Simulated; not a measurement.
## Run report: BN, single-point calculation

System: BN (F-43m, 54 atoms in the cell).
Method: DFT PBE, scalar-relativistic, plane waves, PAW, no spin polarisation.

The structure derives from a Materials Project entry.

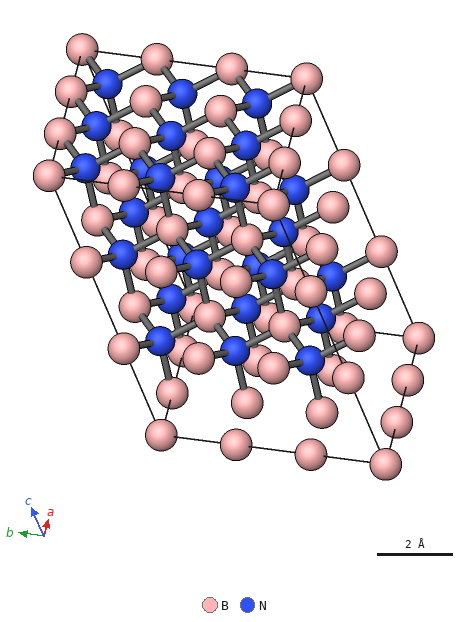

Figure 1. The input geometry (ball-and-stick view of the cell of the calculation, seen at an oblique angle).

**Input**
```yaml
crystal:
  lattice:
    - [0.0, 5.439003, 5.439003]
    - [5.439003, 0.0, 5.439003]
    - [5.439003, 5.439003, 0.0]
  atoms:
    - { symbol: B, position: [0.0, 0.0, 0.0] }
    - { symbol: B, position: [0.0, 0.0, 0.333333] }
    - { symbol: B, position: [0.0, 0.0, 0.666667] }
    - { symbol: B, position: [0.0, 0.333333, 0.0] }
    - { symbol: B, position: [0.0, 0.333333, 0.333333] }
    - { symbol: B, position: [0.0, 0.333333, 0.666667] }
    - { symbol: B, position: [0.0, 0.666667, 0.0] }
    - { symbol: B, position: [0.0, 0.666667, 0.333333] }
    - { symbol: B, position: [0.0, 0.666667, 0.666667] }
    - { symbol: B, position: [0.333333, 0.0, 0.0] }
    - { symbol: B, position: [0.333333, 0.0, 0.333333] }
    - { symbol: B, position: [0.333333, 0.0, 0.666667] }
    - { symbol: B, position: [0.333333, 0.333333, 0.0] }
    - { symbol: B, position: [0.333333, 0.333333, 0.333333] }
    - { symbol: B, position: [0.333333, 0.333333, 0.666667] }
    - { symbol: B, position: [0.333333, 0.666667, 0.0] }
    - { symbol: B, position: [0.333333, 0.666667, 0.333333] }
    - { symbol: B, position: [0.333333, 0.666667, 0.666667] }
    - { symbol: B, position: [0.666667, 0.0, 0.0] }
    - { symbol: B, position: [0.666667, 0.0, 0.333333] }
    - { symbol: B, position: [0.666667, 0.0, 0.666667] }
    - { symbol: B, position: [0.666667, 0.333333, 0.0] }
    - { symbol: B, position: [0.666667, 0.333333, 0.333333] }
    - { symbol: B, position: [0.666667, 0.333333, 0.666667] }
    - { symbol: B, position: [0.666667, 0.666667, 0.0] }
    - { symbol: B, position: [0.666667, 0.666667, 0.333333] }
    - { symbol: B, position: [0.666667, 0.666667, 0.666667] }
    - { symbol: "N", position: [0.25, 0.25, 0.25] }
    - { symbol: "N", position: [0.25, 0.25, 0.583333] }
    - { symbol: "N", position: [0.25, 0.25, 0.916667] }
    - { symbol: "N", position: [0.25, 0.583333, 0.25] }
    - { symbol: "N", position: [0.25, 0.583333, 0.583333] }
    - { symbol: "N", position: [0.25, 0.583333, 0.916667] }
    - { symbol: "N", position: [0.25, 0.916667, 0.25] }
    - { symbol: "N", position: [0.25, 0.916667, 0.583333] }
    - { symbol: "N", position: [0.25, 0.916667, 0.916667] }
    - { symbol: "N", position: [0.583333, 0.25, 0.25] }
    - { symbol: "N", position: [0.583333, 0.25, 0.583333] }
    - { symbol: "N", position: [0.583333, 0.25, 0.916667] }
    - { symbol: "N", position: [0.583333, 0.583333, 0.25] }
    - { symbol: "N", position: [0.583333, 0.583333, 0.583333] }
    - { symbol: "N", position: [0.583333, 0.583333, 0.916667] }
    - { symbol: "N", position: [0.583333, 0.916667, 0.25] }
    - { symbol: "N", position: [0.583333, 0.916667, 0.583333] }
    - { symbol: "N", position: [0.583333, 0.916667, 0.916667] }
    - { symbol: "N", position: [0.916667, 0.25, 0.25] }
    - { symbol: "N", position: [0.916667, 0.25, 0.583333] }
    - { symbol: "N", position: [0.916667, 0.25, 0.916667] }
    - { symbol: "N", position: [0.916667, 0.583333, 0.25] }
    - { symbol: "N", position: [0.916667, 0.583333, 0.583333] }
    - { symbol: "N", position: [0.916667, 0.583333, 0.916667] }
    - { symbol: "N", position: [0.916667, 0.916667, 0.25] }
    - { symbol: "N", position: [0.916667, 0.916667, 0.583333] }
    - { symbol: "N", position: [0.916667, 0.916667, 0.916667] }
basis:
  ecutwfc: 420
  fft_grid_basis: typed
kpoints:
  mp_grid: { grid: [2, 2, 2] }
hamiltonian:
  xc: pbe
  pseudopotentials: { kind: paw }
scf:
  occupations: { method: gaussian, width: 0.05 }
output:
  forces: true
  stress: false
  eigenvalues: true
  bader: false
  write_density: true
  volumetric_format: npy
```

Run on 4 threads of Intel Xeon @ 2.50GHz (Skylake/Cascade Lake), 32 GiB of memory available, shared host.

Run as:
```bash
dft run input.yaml --threads 4 --pin off --max-ram 10240MiB --backend cpu --events-out ev --progress --plain --runs-dir out
```

**What the program printed**
```
Warning: the atoms were moved onto the symmetric positions of the space group found under crystal.symmetry.tolerance 1.0e-5 (fractional; no operation is sought that the atoms, as they stand in a round, miss by more than twice it, and no atom is moved by as much as it), and the run uses the moved positions. Before a round's move an operation carried an atom to 1.26e-5 Å from where it should land, the largest such distance. Atom 13 (counting from 0) moved farthest, by 6.28e-6 Å; the longest move in fractions of the cell, of whichever atom, is 0.05 of the tolerance, in 1 round. To run the atoms as typed, lower crystal.symmetry.tolerance until the operations that they miss are no longer found, or set crystal.symmetry.detect: false (a key that needs symmetry detection or time reversal refuses this as the deck is read). The positions used, in the order of the run's atom list: position: [0.0, 0.0, 0.0]; position: [0.0, 0.0, 0.3333333333333333]; position: [0.0, 0.0, 0.6666666666666666]; position: [0.0, 0.3333333333333333, 0.0]; position: [0.0, 0.3333333333333333, 0.3333333333333333]; position: [0.0, 0.3333333333333333, 0.6666666666666666]; position: [0.0, 0.6666666666666666, 0.0]; position: [0.0, 0.6666666666666666, 0.3333333333333333]; position: [0.0, 0.6666666666666666, 0.6666666666666666]; position: [0.3333333333333333, 0.0, 0.0]; position: [0.3333333333333333, 0.0, 0.3333333333333333]; position: [0.3333333333333333, 0.0, 0.6666666666666666]; position: [0.3333333333333333, 0.3333333333333333, 0.0]; position: [0.3333333333333333, 0.3333333333333333, 0.3333333333333333]; position: [0.3333333333333333, 0.3333333333333333, 0.6666666666666666]; position: [0.3333333333333333, 0.6666666666666666, 0.0]; position: [0.3333333333333333, 0.6666666666666666, 0.3333333333333333]; position: [0.3333333333333333, 0.6666666666666666, 0.6666666666666666]; position: [0.6666666666666666, 0.0, 0.0]; position: [0.6666666666666666, 0.0, 0.3333333333333333]; position: [0.6666666666666666, 0.0, 0.6666666666666666]; position: [0.6666666666666666, 0.3333333333333333, 0.0]; position: [0.6666666666666666, 0.3333333333333333, 0.3333333333333333]; position: [0.6666666666666666, 0.3333333333333333, 0.6666666666666666]; position: [0.6666666666666666, 0.6666666666666666, 0.0]; position: [0.6666666666666666, 0.6666666666666666, 0.3333333333333333]; position: [0.6666666666666666, 0.6666666666666666, 0.6666666666666666]; position: [0.25, 0.25, 0.25]; position: [0.25, 0.25, 0.5833333333333333]; position: [0.25, 0.25, 0.9166666666666666]; position: [0.25, 0.5833333333333333, 0.25]; position: [0.25, 0.5833333333333333, 0.5833333333333333]; position: [0.25, 0.5833333333333333, 0.9166666666666666]; position: [0.25, 0.9166666666666666, 0.25]; position: [0.25, 0.9166666666666666, 0.5833333333333333]; position: [0.25, 0.9166666666666666, 0.9166666666666666]; position: [0.5833333333333333, 0.25, 0.25]; position: [0.5833333333333333, 0.25, 0.5833333333333333]; position: [0.5833333333333333, 0.25, 0.9166666666666666]; position: [0.5833333333333333, 0.5833333333333333, 0.25]; position: [0.5833333333333333, 0.5833333333333333, 0.5833333333333333]; position: [0.5833333333333333, 0.5833333333333333, 0.9166666666666666]; position: [0.5833333333333333, 0.9166666666666666, 0.25]; position: [0.5833333333333333, 0.9166666666666666, 0.5833333333333333]; position: [0.5833333333333333, 0.9166666666666666, 0.9166666666666666]; position: [0.9166666666666666, 0.25, 0.25]; position: [0.9166666666666666, 0.25, 0.5833333333333333]; position: [0.9166666666666666, 0.25, 0.9166666666666666]; position: [0.9166666666666666, 0.5833333333333333, 0.25]; position: [0.9166666666666666, 0.5833333333333333, 0.5833333333333333]; position: [0.9166666666666666, 0.5833333333333333, 0.9166666666666666]; position: [0.9166666666666666, 0.9166666666666666, 0.25]; position: [0.9166666666666666, 0.9166666666666666, 0.5833333333333333]; position: [0.9166666666666666, 0.9166666666666666, 0.9166666666666666];
Engine: dft, x86_64-unknown-linux-gnu
Pseudopotentials: kind: paw
Pseudopotential: B, paw, valence charge 3, recommended cutoff 420 eV (normal), B.paw
Pseudopotential: N, paw, valence charge 5, recommended cutoff 420 eV (normal), N.paw
Functional definition: PBE
  parameter kappa = 0.804
  parameter beta = 0.06672455060314922
  exchange = pbe_x(kappa = kappa, mu = beta*pi^2/3)
  correlation = pbe_c(beta = beta)
Crystal: 54 atoms, lattice volume = 321.801 Å³
Basis set: ecut = 420 eV, 6231 PW (Γ), exchange–correlation on 108×108×108 points (8 copies of the dense FFT grid, shifted against one another)
Bands: 162, of which v1, the nominal top of the filled ones, is band 108 counted from 1 (107 counted from 0)
Symmetry: 648 space group operations
Space group: F-43m (ITA 216), of the structure as read, at distance tolerance 6.9e-5 Å
k-points: 3 of 8
Non-local potential: B, projectors of the file, l = 0: 2, l = 1: 2, l = 2: 1
Non-local potential: N, projectors of the file, l = 0: 2, l = 1: 2, l = 2: 1
PAW form: soft (Blöchl's): semilocal exchange-correlation on the pseudo side does not see the compensation charge
PAW one-centre angular grid: B, 110 points (default); XC on 64 Gauss nodes
PAW one-centre angular grid: N, 110 points (default); XC on 64 Gauss nodes
Initial density: superposition of atomic densities (neutral atoms: chi_scale 0, normalization atom), corrected by the library's trained network
Initial wavefunctions: pseudopotential atomic-orbital guess
Functional: x = pbe(κ = 0.804, μ = 0.2195149727645171), c = pbe(β = 0.06672455060314922)
SCF iter   1: F=—  HF=-14641.335660 eV  |F-HF|=—  |Δ(HF+E_count)|=         —  Δρ=1.77e-3  dr2=6.35e-3  ethr=1.77e-3  ⟨swp⟩=5.0  Hψ=1925  notcnv=0  defer=96
preconditioner: auto → Resta (q_TF=auto, 2.553 Å⁻¹)  ε∞=4.0  [insulator: Δε(μ)=4.466 eV  Ē_g=17.675 eV  σ=0.050 eV  W_gap=1.00  n_scr=88 (ndim 8)  ℏωp=30.4 eV  f_vac=0.000  D(μ)=0.00/eV (n_scr^D=0)  ε∞_Penn≈4.0]
SCF iter   2: F=—  HF=-14641.338832 eV  |F-HF|=—  |Δ(HF+E_count)|=   3.17e-3  Δρ=8.75e-4  dr2=9.28e-4  ethr=2.94e-6  ⟨swp⟩=2.0  Hψ=854  notcnv=0  defer=108
SCF iter   3: F=—  HF=-14641.340399 eV  |F-HF|=—  |Δ(HF+E_count)|=   1.57e-3  Δρ=3.26e-4  dr2=1.74e-4  ethr=4.30e-7  ⟨swp⟩=2.0  Hψ=600  notcnv=0  defer=15
automatic band count: iteration 3 solves 125 bands in place of 162: the levels show a gap, and the empty bands left out lie too high to hold charge; the band table lists the bands solved (type scf.n_extra_bands for more)
SCF iter   4: F=—  HF=-14641.340634 eV  |F-HF|=—  |Δ(HF+E_count)|=   2.35e-4  Δρ=3.90e-5  dr2=1.98e-6  ethr=8.06e-8  ⟨swp⟩=2.3  Hψ=637  notcnv=0  defer=15
SCF iter   5: F=—  HF=-14641.340486 eV  |F-HF|=—  |Δ(HF+E_count)|=   1.48e-4  Δρ=3.42e-6  dr2=2.29e-8  ethr=4.63e-11  ⟨swp⟩=8.7  Hψ=1778  notcnv=0
SCF iter   6: F=-14641.340486 eV  HF=-14641.340486 eV  |F-HF|=5.71e-10  |Δ(HF+E_count)|=   2.93e-8  Δρ=4.07e-7  dr2=2.21e-10  ethr=1.06e-11  ⟨swp⟩=1.0  Hψ=1054  notcnv=0
SCF 1 converged in 6 iterations: F = -14641.340486 eV  dr2 = 2.21e-10
  greatest PAW one-centre occupation: 0.786 electrons in one spin orbital (limit 2), on the N atom at site 53 (counted from 0), in its partial waves of l = 0
SCF converged after 6 iterations
Free energy (F): -14641.340486 eV
Harris-Foulkes:  -14641.340486 eV  (|F-HF|=5.71e-10)
Internal energy: -14641.340486 eV  (E = F + TS)
E sigma→0 (E₀):  -14641.340486 eV
Fermi energy:    13.266241 eV
--- Per-component energies (eV) ---
  E_band       = 692.802340
  E_kinetic    = 4997.845192
  E_local      = -4758.112620  (includes V_loc(G=0)·N_el)
  E_nonlocal   = 1525.507664
  E_hartree    = 1332.760749
  E_xc         = -2519.465710
  E_vxc        = -3133.499020  (∫ρ·V_xc dr)
  E_paw        = -5572.853043  (= ΣΔE_a)
  E_vpaw       = -604.463332  (= ΣTr[D̂ρ^β])
  E_aug_tail   = 0.002772  (compensation charges beyond the density's cutoff)
  E_ewald      = -9647.025491
  E_smearing   = -0.000000  (= −TS)
  E_closure    = -0.000000  (closes the sum)
  Σ components = -14641.340486   (vs F -14641.340486, Δ=0.00e0)
--- Forces (eV/Å), atoms counted from 1 ---
  atom   1  B     -0.00000000     0.00000000    -0.00000000
  atom   2  B     -0.00000000     0.00000000    -0.00000000
  atom   3  B     -0.00000000     0.00000000    -0.00000000
  atom   4  B     -0.00000000     0.00000000    -0.00000000
  atom   5  B     -0.00000000     0.00000000    -0.00000000
  atom   6  B     -0.00000000     0.00000000    -0.00000000
  atom   7  B     -0.00000000     0.00000000     0.00000000
  atom   8  B     -0.00000000     0.00000000     0.00000000
  atom   9  B     -0.00000000     0.00000000     0.00000000
  atom  10  B     -0.00000000     0.00000000     0.00000000
  atom  11  B     -0.00000000     0.00000000     0.00000000
  atom  12  B     -0.00000000     0.00000000     0.00000000
  atom  13  B     -0.00000000     0.00000000     0.00000000
  atom  14  B     -0.00000000     0.00000000     0.00000000
  atom  15  B     -0.00000000     0.00000000     0.00000000
  atom  16  B     -0.00000000     0.00000000     0.00000000
  atom  17  B     -0.00000000     0.00000000     0.00000000
  atom  18  B     -0.00000000     0.00000000    -0.00000000
  atom  19  B     -0.00000000     0.00000000     0.00000000
  atom  20  B     -0.00000000     0.00000000     0.00000000
  atom  21  B     -0.00000000     0.00000000     0.00000000
  atom  22  B     -0.00000000     0.00000000    -0.00000000
  atom  23  B     -0.00000000     0.00000000    -0.00000000
  atom  24  B     -0.00000000     0.00000000     0.00000000
  atom  25  B     -0.00000000     0.00000000     0.00000000
  atom  26  B     -0.00000000     0.00000000     0.00000000
  atom  27  B     -0.00000000     0.00000000     0.00000000
  atom  28  N      0.00000000     0.00000000    -0.00000000
  atom  29  N      0.00000000     0.00000000     0.00000000
  atom  30  N      0.00000000     0.00000000     0.00000000
  atom  31  N      0.00000000     0.00000000    -0.00000000
  atom  32  N      0.00000000    -0.00000000    -0.00000000
  atom  33  N      0.00000000    -0.00000000    -0.00000000
  atom  34  N      0.00000000    -0.00000000    -0.00000000
  atom  35  N      0.00000000     0.00000000    -0.00000000
  atom  36  N      0.00000000     0.00000000     0.00000000
  atom  37  N      0.00000000    -0.00000000     0.00000000
  atom  38  N      0.00000000     0.00000000    -0.00000000
  atom  39  N      0.00000000    -0.00000000    -0.00000000
  atom  40  N      0.00000000    -0.00000000    -0.00000000
  atom  41  N      0.00000000     0.00000000     0.00000000
  atom  42  N      0.00000000     0.00000000     0.00000000
  atom  43  N      0.00000000    -0.00000000     0.00000000
  atom  44  N      0.00000000     0.00000000     0.00000000
  atom  45  N      0.00000000    -0.00000000     0.00000000
  atom  46  N      0.00000000    -0.00000000     0.00000000
  atom  47  N      0.00000000    -0.00000000     0.00000000
  atom  48  N      0.00000000     0.00000000     0.00000000
  atom  49  N      0.00000000    -0.00000000     0.00000000
  atom  50  N      0.00000000    -0.00000000     0.00000000
  atom  51  N      0.00000000     0.00000000    -0.00000000
  atom  52  N      0.00000000     0.00000000    -0.00000000
  atom  53  N      0.00000000     0.00000000     0.00000000
  atom  54  N      0.00000000    -0.00000000     0.00000000
  max |Σ_I F_I| component: 1.28e-15 eV/Å
--- Band table (eV) ---
  k-point 0: bands = ["-9.0933", "-6.5808", "-6.5808", "-6.5808", "-6.5808", "-6.5808", "-6.5808", "-6.5808", "-6.5808", "-5.7660", "-5.7660", "-5.7660", "-5.7660", "-5.7660", "-5.7660", "-3.7998", "-3.7998", "-3.7998", "-3.7998", "-3.7998", "-3.7998", "-3.7998", "-3.7998", "-3.7998", "-3.7998", "-3.7998", "-3.7998", "2.6987", "2.6987", "2.6987", "2.6987", "2.6987", "2.6987", "2.6987", "2.6987", "2.6987", "2.6987", "2.6987", "2.6987", "3.2227", "3.2227", "3.2227", "3.2227", "3.2227", "3.2227", "3.2227", "3.2227", "3.7207", "3.7207", "3.7207", "3.7207", "3.7207", "3.7207", "3.7207", "3.7207", "3.7207", "3.7207", "3.7207", "3.7207", "5.0016", "5.0016", "5.0016", "5.0016", "5.0016", "5.0016", "7.0424", "7.0424", "7.0424", "7.0424", "7.0424", "7.0424", "7.0424", "7.0424", "7.0424", "7.0424", "7.0424", "7.0424", "7.5802", "7.5802", "7.5802", "7.5802", "7.5802", "7.5802", "7.5802", "7.5802", "7.5802", "7.5802", "7.5802", "7.5802", "9.4895", "9.4895", "9.4895", "9.4895", "9.4895", "9.4895", "9.4895", "9.4895", "9.4895", "9.4895", "9.4895", "9.4895", "9.4895", "9.4895", "9.4895", "9.4895", "11.0364", "11.0364", "11.0364", "16.7206", "16.7206", "16.7206", "16.7206", "16.7206", "16.7206", "18.8556", "18.8556", "18.8556", "18.8556", "18.8556", "18.8556", "18.8556", "18.8556", "18.8556", "18.8556", "18.8556"]
  k-point 1: bands = ["-8.4282", "-8.4282", "-6.7478", "-6.7478", "-6.7478", "-6.7478", "-6.7478", "-6.7478", "-5.3463", "-5.3463", "-5.3463", "-5.3463", "-5.3463", "-5.3463", "-4.9170", "-4.1076", "-4.1076", "-4.1076", "-4.1076", "-4.1076", "-4.1076", "-3.7903", "-3.7903", "-3.7903", "-3.7903", "-3.7903", "-3.7903", "0.4281", "2.1512", "2.1512", "2.1512", "2.1512", "2.1512", "2.1512", "2.3242", "2.3242", "2.3242", "2.3242", "2.3242", "2.3242", "2.9636", "2.9636", "2.9636", "2.9636", "2.9636", "2.9636", "4.9926", "4.9926", "4.9926", "4.9926", "4.9926", "4.9926", "5.0207", "5.0207", "5.0207", "5.0207", "5.0207", "5.0207", "5.1576", "5.1576", "5.1576", "5.1576", "5.1576", "5.1576", "6.5843", "6.5843", "6.5843", "6.5843", "6.5843", "6.5843", "6.7573", "6.7573", "6.7573", "6.7573", "6.7573", "6.7573", "6.8028", "6.8028", "6.8028", "6.8028", "6.8028", "6.8028", "8.0447", "8.0447", "8.2925", "8.2925", "8.2925", "8.2925", "8.2925", "8.2925", "8.5673", "8.5673", "8.5673", "8.5673", "8.5673", "8.5673", "8.9992", "8.9992", "8.9992", "8.9992", "8.9992", "8.9992", "9.1125", "9.1125", "10.4232", "10.4232", "10.4232", "10.4232", "17.2526", "17.2526", "17.2526", "17.2526", "17.2526", "17.2526", "19.0941", "19.0941", "19.0941", "19.0941", "19.0941", "19.0941", "20.2990", "20.2990", "20.4974", "20.4974", "20.4974"]
  k-point 2: bands = ["-8.2083", "-8.2083", "-7.3607", "-7.3607", "-7.3607", "-7.3607", "-5.1080", "-5.1080", "-5.1080", "-5.1080", "-5.1080", "-5.1080", "-5.1080", "-5.1080", "-4.7392", "-4.7392", "-4.7392", "-4.7392", "-4.7392", "-4.7392", "-4.7392", "-4.7392", "-3.5628", "-3.3405", "-3.3405", "-3.3405", "-3.3405", "1.3804", "1.3804", "1.3804", "1.3804", "1.3804", "1.3804", "1.3804", "1.3804", "2.1774", "2.8978", "2.8978", "2.8978", "2.8978", "3.6385", "3.6385", "3.6385", "3.6385", "3.6385", "3.6385", "3.6385", "3.6385", "4.8964", "4.8964", "4.8964", "4.8964", "4.9471", "4.9471", "4.9471", "4.9471", "5.6426", "5.6426", "5.6426", "5.6426", "5.6426", "5.6426", "5.6426", "5.6426", "6.0624", "6.0624", "6.0624", "6.0624", "6.1762", "6.1762", "7.3420", "7.3420", "7.3420", "7.3420", "7.3420", "7.3420", "7.3420", "7.3420", "7.5289", "7.5289", "7.5289", "7.5289", "7.5289", "7.5289", "7.5289", "7.5289", "7.7440", "7.7440", "7.7440", "7.7440", "8.1806", "8.1806", "8.1806", "8.1806", "8.1806", "8.1806", "8.1806", "8.1806", "8.9706", "8.9706", "9.3060", "9.3060", "9.3060", "9.3060", "10.1884", "10.1884", "10.1884", "10.1884", "15.4961", "18.7553", "18.7553", "18.7799", "18.7799", "18.7799", "18.7799", "19.7721", "19.7721", "19.7721", "19.7721", "19.7721", "19.7721", "19.7721", "19.7721", "19.8591", "19.8591"]
```

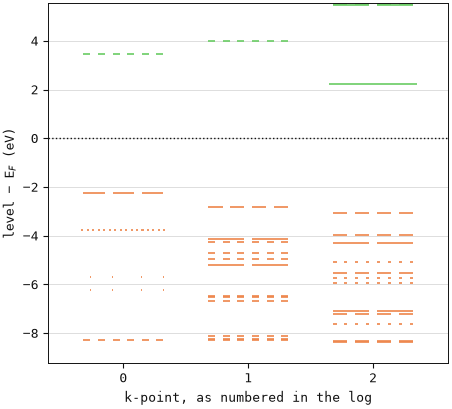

Figure 2. Kohn–Sham levels near the Fermi level (dotted) at the few k-points that the log prints; levels within 0.02 eV of each other stand side by side. Among these points the highest filled and lowest empty levels are 4.46 eV apart, which is the gap on the mesh.

**Summary**

```json
{"quantity": "outcome", "value": "converged"}
{"quantity": "space group (tolerance 0.01 Å)", "value": "F-43m (216)"}
{"quantity": "electrons treated", "value": "216"}
{"quantity": "free energy", "value": "−14641.3405 eV"}
{"quantity": "Fermi energy", "value": "13.266 eV"}
{"quantity": "gap on the k-point mesh", "value": "4.46 eV"}
{"quantity": "largest force (length of the vector)", "value": "under 0.001 eV/Å"}
{"quantity": "wall time", "value": "6.3 s (CPU time 12 s)"}
{"quantity": "peak memory", "value": "1.1 GiB"}
```

Warnings of the run: the structure was made exactly symmetric.
